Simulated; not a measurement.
## Geometry relaxation of GeCl2

System: GeCl2.
Method: RKS PBE0-D4/def2-TZVP.

Figures and captions count atoms from 1; the log counts them from 0 in places.

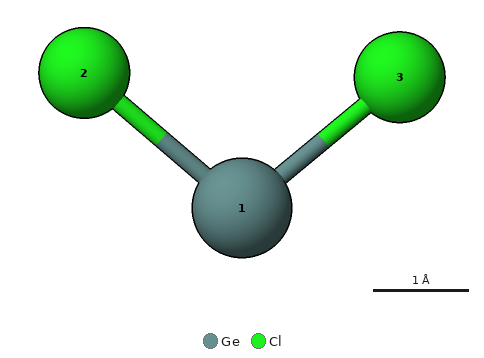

The structure as given in the input (ball-and-stick view, seen on its broad side; atoms are numbered from 1 in the order of the input). Sticks mark near contacts. Bond lengths as drawn: Cl–Ge 2.19 Å.

**Input file**
```yaml
crystal:
  periodic: [false, false, false]
  atoms:
    - {symbol: Ge, position_ang: [-1.026689, 0.155154, -1.877178]}
    - {symbol: Cl, position_ang: [-2.633348, -0.909521, -0.846949]}
    - {symbol: Cl, position_ang: [-1.458979, 2.198305, -1.233107]}
basis:
  gaussian: {orbitals: def2-TZVP}
hamiltonian: {xc: pbe0, dispersion: d4}
relax: {f_tol: 0.005, max_steps: 200}
```

Run on 4 threads of Intel Xeon @ 2.50GHz, 180 GiB of memory available, shared host.

Run as:
```bash
dft run in.yaml --threads 4 --pin off --events-out ev --progress --plain --max-ram 9574MiB
```

**Output**
```
Functional definition: PBE0
  name "PBE0"
  cite "Adamo & Barone, J. Chem. Phys. 110, 6158 (1999) doi:10.1063/1.478522"
  cite "Perdew, Burke & Ernzerhof, Phys. Rev. Lett. 77, 3865 (1996) doi:10.1103/PhysRevLett.77.3865"
  parent pbe
  parameter a = 0.25
  parameter kappa = 0.804
  parameter beta = 0.06672455060314922
  exchange = (1 - a)*pbe_x(kappa = kappa, mu = beta*pi^2/3) + a*exact_x
  correlation = pbe_c(beta = beta)
937 factors; their error is unknown
mean field evaluation 1: about -81549.7992 eV, gradient 2.3e1 eV
mean field evaluation 2: about -81548.2219 eV, gradient 3.6e1 eV
mean field evaluation 4: about -81550.9708 eV, gradient 8.5e-1 eV
mean field evaluation 8: about -81551.3235 eV, gradient 1.5e-1 eV
mean field evaluation 16: about -81551.3235 eV, gradient 2.6e-5 eV
mean field -81551.32350740 eV, -2996.9558614247 hartree, gradient 2.6e-5 eV, S^2 0.000000; 0 other end points of the search recorded, 0 dependent functions left out
the calculation of the forces begins
reference -81551.32353032 eV, -2996.9558622668 hartree; 33, 33 occupied and 89, 89 virtual orbitals, 937 factors
relax step   1: F+E_penalty+E_count = -81551.40588911 eV  Δ(F+E_penalty+E_count) = +0.000e0 eV  max|allowed force component| = 6.162e-2 eV/Å  Δτ_max = 0.0000 Å  (26 SCF iters, accepted)
these checks for a lower state are left out or cut short: starts, cluster_reference, orbital_swaps, neighbouring_geometries, increment
937 factors; their error is unknown
mean field -81551.32374138 eV, -2996.9558700231 hartree, gradient 5.5e-5 eV, S^2 0.000000; 0 other end points of the search recorded, 0 dependent functions left out
the calculation of the forces begins
reference -81551.32376429 eV, -2996.9558708651 hartree; 33, 33 occupied and 89, 89 virtual orbitals, 937 factors
relax step   2: F+E_penalty+E_count = -81551.40612678 eV  Δ(F+E_penalty+E_count) = -2.377e-4 eV  max|allowed force component| = 1.028e-2 eV/Å  Δτ_max = 0.0035 Å  (27 SCF iters, accepted)
these checks for a lower state are left out or cut short: starts, cluster_reference, orbital_swaps, neighbouring_geometries, increment
937 factors; their error is unknown
mean field -81551.32372519 eV, -2996.9558694283 hartree, gradient 3.0e-5 eV, S^2 0.000000; 0 other end points of the search recorded, 0 dependent functions left out
the calculation of the forces begins
reference -81551.32374810 eV, -2996.9558702700 hartree; 33, 33 occupied and 89, 89 virtual orbitals, 937 factors
relax step   3: F+E_penalty+E_count = -81551.40613572 eV  Δ(F+E_penalty+E_count) = -8.943e-6 eV  max|allowed force component| = 8.473e-4 eV/Å  Δτ_max = 0.0013 Å  (20 SCF iters, accepted)
937 factors; their error is unknown
mean field evaluation 32: about -81550.9566 eV, gradient 2.5e0 eV
```

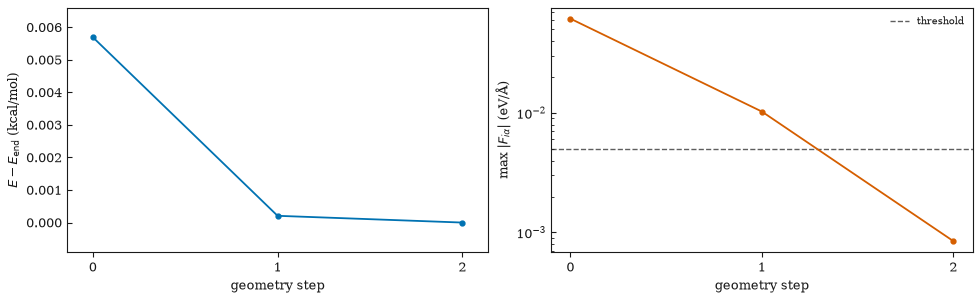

Progress of the relaxation, step by step (the first geometry is step 0 here and step 1 in the log). The energy falls by 0.01 kcal/mol in 2 geometry steps. The largest force component goes from 0.062 to 0.00085 eV/Å. The atoms keep their places after the best rigid fit (all moves are under 0.005 Å).

```
mean field -81551.32372519 eV, -2996.9558694283 hartree, gradient 3.0e-5 eV, S^2 0.000000; 1 other end points of the search recorded, 0 dependent functions left out
the calculation of the forces begins
reference -81551.32374810 eV, -2996.9558702700 hartree; 33, 33 occupied and 89, 89 virtual orbitals, 937 factors
Total energy: -81551.40615863 eV, -2996.9588988010 hartree
Atom 0 at    -1.028958     0.156236    -1.875316 Å, force     0.000089    -0.000052    -0.000074 eV/Å
Atom 1 at    -2.631798    -0.908969    -0.848018 Å, force    -0.000351    -0.000795     0.000137 eV/Å
Atom 2 at    -1.458260     2.196671    -1.233900 Å, force     0.000263     0.000847    -0.000063 eV/Å
Dipole moment:     0.300940    -0.144421    -0.247120 e Å
```

**Trajectory as extended XYZ (Å, eV, eV/Å), 3 frames, from step=1 to step=3**
```
3
Properties=species:S:1:pos:R:3:forces:R:3 step=1 energy=-81551.40589
Ge   -1.0267    0.1552   -1.8772   -0.0616   0.0294   0.0506
Cl   -2.6333   -0.9095   -0.8469    0.0452   0.0232  -0.0300
Cl   -1.4590    2.1983   -1.2331    0.0164  -0.0526  -0.0205
3
Properties=species:S:1:pos:R:3:forces:R:3 step=2 energy=-81551.40613
Ge   -1.0292    0.1564   -1.8751   -0.0067   0.0031   0.0055
Cl   -2.6321   -0.9103   -0.8480    0.0067   0.0071  -0.0038
Cl   -1.4577    2.1978   -1.2342    0.0000  -0.0103  -0.0016
3
Properties=species:S:1:pos:R:3:forces:R:3 step=3 energy=-81551.40614
Ge   -1.0290    0.1562   -1.8753    0.0001  -0.0001  -0.0001
Cl   -2.6318   -0.9090   -0.8480   -0.0004  -0.0008   0.0001
Cl   -1.4583    2.1967   -1.2339    0.0003   0.0008  -0.0001
```

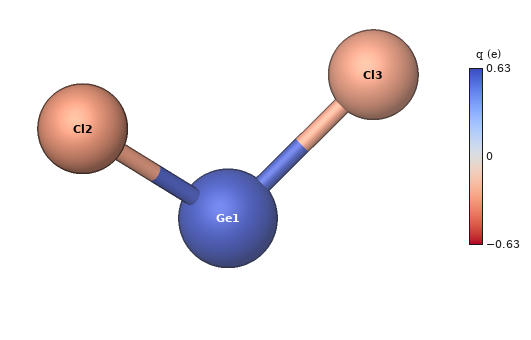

Mulliken charges, as the colour of each atom (ball-and-stick view, seen at a tilt; atoms are numbered from 1 in the order of the input; Mulliken charges depend strongly on the basis). By element: Ge +0.60 and Cl −0.30 e.

**Results in brief**

```json
{"quantity": "outcome", "value": "converged"}
{"quantity": "total energy", "value": "−81551.4062 eV"}
{"quantity": "mean-field energy", "value": "−81551.3237 eV"}
{"quantity": "dispersion energy", "value": "−0.0824 eV"}
{"quantity": "SCF solution under orbital rotations", "value": "stable"}
{"quantity": "largest force (length of the vector) at the end", "value": "0.001 eV/Å"}
{"quantity": "dipole moment", "value": "1.99 D"}
{"quantity": "wall time", "value": "8 s (CPU time 25 s)"}
{"quantity": "peak memory", "value": "0.48 GiB"}
```
